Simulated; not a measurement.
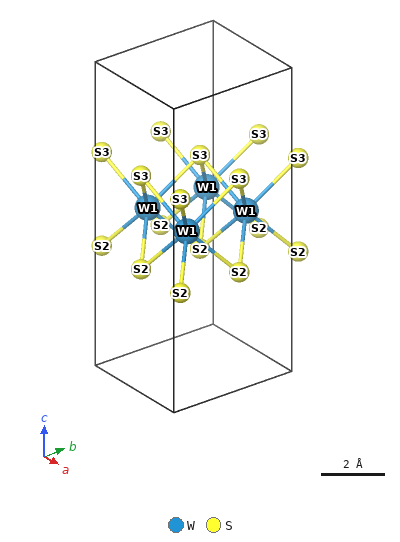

**Figure 1.** The structure (ball-and-stick view of the 2 × 2 repeat of the cell, with the vacuum cut short, seen slightly off an axis; bonded neighbours outside the cell are drawn too; atoms are numbered from 1 in the order of the input). An atom can appear more than once, as a periodic image.

# Run report: WS₂, single-point calculation

WS₂ (P-6m2, 3 atoms in the cell), computed with DFT r2SCAN, scalar-relativistic, plane waves, PAW, no spin polarisation.

The structure derives from a Materials Project entry. Figures and captions count atoms from 1; the log counts them from 0 in places.

### The program's output
```
Engine: dft, aarch64-unknown-linux-gnu
Pseudopotentials: kind: paw
Pseudopotential: W, paw, valence charge 14, recommended cutoff 500 eV (meta_gga), W.paw
Pseudopotential: S, paw, valence charge 6, recommended cutoff 500 eV (meta_gga), S.paw
Functional definition: r2SCAN
  parameter k0 = 0.174
  parameter k1 = 0.065
  parameter a1 = 4.9479
  exchange = r2scan_x(k0 = k0, k1 = k1, a1 = a1)
  correlation = r2scan_c
Crystal: 3 atoms, lattice volume = 148.775 Å³
Basis set: ecut = 500 eV, 3775 PW (Γ), exchange–correlation on 96×96×500 points (64 copies of the dense FFT grid, shifted against one another)
Bands: 17, of which v1, the nominal top of the filled ones, is band 13 counted from 1 (12 counted from 0)
Symmetry: 12 space group operations
Space group: P-6m2 (ITA 187), of the structure as read, at distance tolerance 5.3e-5 Å
k-points: 7 of 36 (time reversal used)
Non-local potential: W, projectors of the file, l = 0: 3, l = 1: 2, l = 2: 2, l = 3: 1
Non-local potential: S, projectors of the file, l = 0: 2, l = 1: 2, l = 2: 2
PAW form: soft (Blöchl's): semilocal exchange-correlation on the pseudo side does not see the compensation charge
PAW frozen core: W, regenerated for the run's functional (the file was generated under x = pbe(κ = 0.804, μ = 0.2195149727645171), c = pbe(β = 0.06672455060314922))
PAW frozen core: S, regenerated for the run's functional (the file was generated under x = pbe(κ = 0.804, μ = 0.2195149727645171), c = pbe(β = 0.06672455060314922))
PAW one-centre angular grid: W, 590 points (default); XC on 160 Gauss nodes
PAW one-centre angular grid: S, 302 points (default); XC on 160 Gauss nodes
Initial density: superposition of atomic densities (neutral atoms: chi_scale 0, normalization atom), corrected by the library's trained network
Initial wavefunctions: pseudopotential atomic-orbital guess
Functional: x = r2scan, c = r2scan; τ floored in thin density (d = 2e-4 eV/Å³)
SCF iter   1: F=—  HF=-12211.539301 eV  |F-HF|=—  |Δ(HF+E_count)|=         —  Δρ=4.97e-3  dr2=3.57e-2  dr2_τ=8.48e-2  ethr=1.77e-3  ⟨swp⟩=8.7  Hψ=827  notcnv=0
preconditioner: auto → none  [insulator: Δε(μ)=1.856 eV  Ē_g=9.180 eV  σ=0.100 eV  W_gap=1.00  n_scr=10 (ndim 8)  ℏωp=12.9 eV  f_vac=0.610  D(μ)=0.00/eV (n_scr^D=0)  ε∞_Penn≈3.0]
SCF iter   2: F=—  HF=-12211.621541 eV  |F-HF|=—  |Δ(HF+E_count)|=   8.22e-2  Δρ=4.84e-3  dr2=9.92e-2  dr2_τ=5.97e-3  ethr=1.37e-4  ⟨swp⟩=2.9  Hψ=332  notcnv=0
SCF iter   3: F=—  HF=-12211.607424 eV  |F-HF|=—  |Δ(HF+E_count)|=   1.41e-2  Δρ=2.06e-3  dr2=3.21e-3  dr2_τ=3.13e-4  ethr=1.37e-4  ⟨swp⟩=2.0  Hψ=194  notcnv=0
SCF iter   4: F=—  HF=-12211.610886 eV  |F-HF|=—  |Δ(HF+E_count)|=   3.46e-3  Δρ=5.23e-4  dr2=4.56e-4  dr2_τ=6.43e-5  ethr=1.24e-5  ⟨swp⟩=2.4  Hψ=218  notcnv=0
SCF iter   5: F=—  HF=-12211.610968 eV  |F-HF|=—  |Δ(HF+E_count)|=   8.25e-5  Δρ=1.22e-4  dr2=3.71e-5  dr2_τ=1.52e-6  ethr=1.75e-6  ⟨swp⟩=3.0  Hψ=252  notcnv=0
SCF iter   6: F=—  HF=-12211.610977 eV  |F-HF|=—  |Δ(HF+E_count)|=   8.75e-6  Δρ=2.44e-5  dr2=3.68e-7  dr2_τ=3.84e-8  ethr=1.43e-7  ⟨swp⟩=2.3  Hψ=171  notcnv=0
SCF iter   7: F=-12211.610979 eV  HF=-12211.610979 eV  |F-HF|=1.04e-8  |Δ(HF+E_count)|=   1.96e-6  Δρ=4.65e-6  dr2=3.11e-8  dr2_τ=3.34e-9  ethr=3.85e-10  ⟨swp⟩=10.0  Hψ=772  notcnv=0
SCF 1 converged in 7 iterations: F = -12211.610979 eV  dr2 = 3.11e-8
  greatest PAW one-centre occupation: 0.999 electrons in one spin orbital (limit 2), on the W atom at site 0 (counted from 0), in its partial waves of l = 0
```

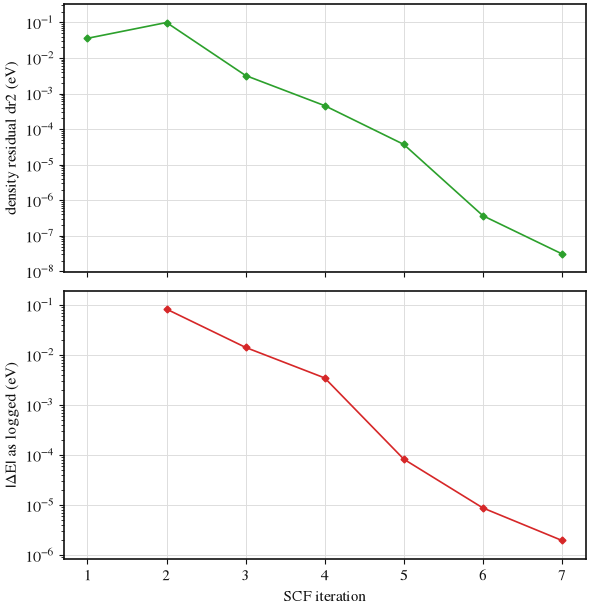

**Figure 2.** Convergence of the self-consistent field: density residual dr2 and size of the energy change against the SCF iteration. The residual comes down, with one marked jump up, by a factor of about 3, at step 2.

```
SCF converged after 7 iterations
Free energy (F): -12211.610979 eV
Harris-Foulkes:  -12211.610979 eV  (|F-HF|=1.04e-8)
Internal energy: -12211.610979 eV  (E = F + TS)
E sigma→0 (E₀):  -12211.610979 eV
Fermi energy:    1.062639 eV
--- Per-component energies (eV) ---
  E_band       = -487.651027
  E_kinetic    = 666.161807
  E_local      = -12404.059286  (includes V_loc(G=0)·N_el)
  E_nonlocal   = 57.699796
  E_hartree    = 5881.716291
  E_xc         = -433.035026
  E_vxc        = -449.823770  (∫ρ·V_xc dr)
  E_paw        = -9812.175939  (= ΣΔE_a)
  E_vpaw       = -143.566726  (= ΣTr[D̂ρ^β])
  E_aug_tail   = -0.000048  (compensation charges beyond the density's cutoff)
  E_vtau       = 22.499198  (kinetic-family band-sum trace: ∫τ·v_τ [+ j·A + Jᵃ·Aᵃ] dr)
  E_ewald      = 3832.888907
  E_core_change = -0.807482  (= ΣΔE_core)
  E_smearing   = -0.000000  (= −TS)
  E_closure    = -0.000000  (closes the sum)
  Σ components = -12211.610979   (vs F -12211.610979, Δ=0.00e0)
--- Forces (eV/Å), atoms counted from 1 ---
  atom   1  W      0.00000000    -0.00000000     0.00000000
  atom   2  S      0.00000000     0.00000000     0.01919967
  atom   3  S      0.00000000     0.00000000    -0.01919967
  max |Σ_I F_I| component: 1.39e-17 eV/Å
--- Stress (GPa, compression-positive) ---
       -0.110774       0.000000       0.000000
        0.000000      -0.110774       0.000000
        0.000000       0.000000      -0.064619
  P = ⅓ Tr σ = -0.0954 GPa (-0.954 kbar)
--- Band table (eV; the first three rows and the last of 7) ---
  k-point 0: bands = ["-75.7809", "-39.4156", "-39.2591", "-39.2591", "-15.3804", "-13.6350", "-6.4971", "-2.9536", "-2.9536", "-2.0963", "-1.6698", "-1.6698", "0.1227", "3.1855", "3.1855", "3.3440", "3.3440"]
  k-point 1: bands = ["-75.7762", "-39.3988", "-39.3496", "-39.2801", "-14.9231", "-13.4738", "-5.9783", "-3.9497", "-3.2301", "-2.5218", "-2.2847", "-1.3837", "-0.2359", "2.6907", "3.0043", "3.1567", "3.9179"]
  k-point 2: bands = ["-75.7669", "-39.5266", "-39.3650", "-39.3218", "-13.8562", "-13.1083", "-5.9230", "-4.5933", "-4.5903", "-3.1687", "-1.8975", "-1.6763", "-1.1178", "2.8276", "2.8973", "4.0597", "4.8418"]
  k-point 6: bands = ["-75.7598", "-39.5240", "-39.4886", "-39.3397", "-12.8663", "-12.7326", "-5.8979", "-5.4820", "-4.5700", "-3.9750", "-3.2918", "-2.3851", "0.0914", "2.0062", "3.7215", "4.4058", "5.9962"]
```

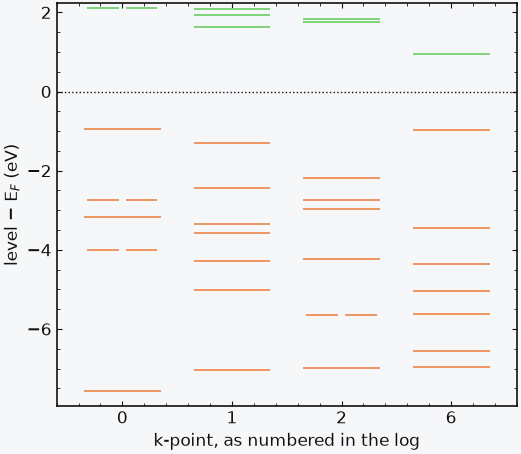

**Figure 3.** Kohn–Sham levels near the Fermi level (dotted) at the few k-points that the log prints; levels within 0.02 eV of each other stand side by side. Among these points the highest filled and lowest empty levels are 1.88 eV apart, which is the gap on the mesh.

This output came from the following input.

### Input
```yaml
crystal:
  lattice:
    - [3.1835163552, 0.0, 0.0]
    - [-1.5917581776, 2.7570060369, 0.0]
    - [0.0, 0.0, 16.95057789]
  atoms:
    - { symbol: W, position: [0.33333333, 0.66666667, 0.0] }
    - { symbol: S, position: [0.66666667, 0.33333333, 0.90799949] }
    - { symbol: S, position: [0.66666667, 0.33333333, 0.09200051] }
basis:
  ecutwfc: 500
kpoints:
  mp_grid: { grid: [6, 6, 1] }
hamiltonian:
  xc: r2scan
scf:
  occupations: { method: gaussian, width: 0.1 }
output:
  forces: true
  stress: true
  eigenvalues: true
```

Launched with:
```bash
dft run input.yaml --threads 2 --pin off --max-ram 5120MiB --backend cpu --events-out ev --progress --plain --runs-dir out
```

### Summary

| quantity | value |
| --- | --- |
| outcome | converged |
| space group (tolerance 0.01 Å) | P-6m2 (187) |
| electrons treated | 26 |
| free energy | −12211.6110 eV |
| Fermi energy | 1.063 eV |
| gap on the k-point mesh | 1.88 eV |
| pressure | −0.10 GPa |
| largest force (length of the vector) | 0.019 eV/Å |
| hardware | 2 threads of Arm Neoverse V1, 24 GiB of memory available, shared host |
| wall time | 6.1 s (CPU time 10 s) |
| peak memory | 0.59 GiB |

### Remarks

Spin–orbit coupling is left out, which matters for W.
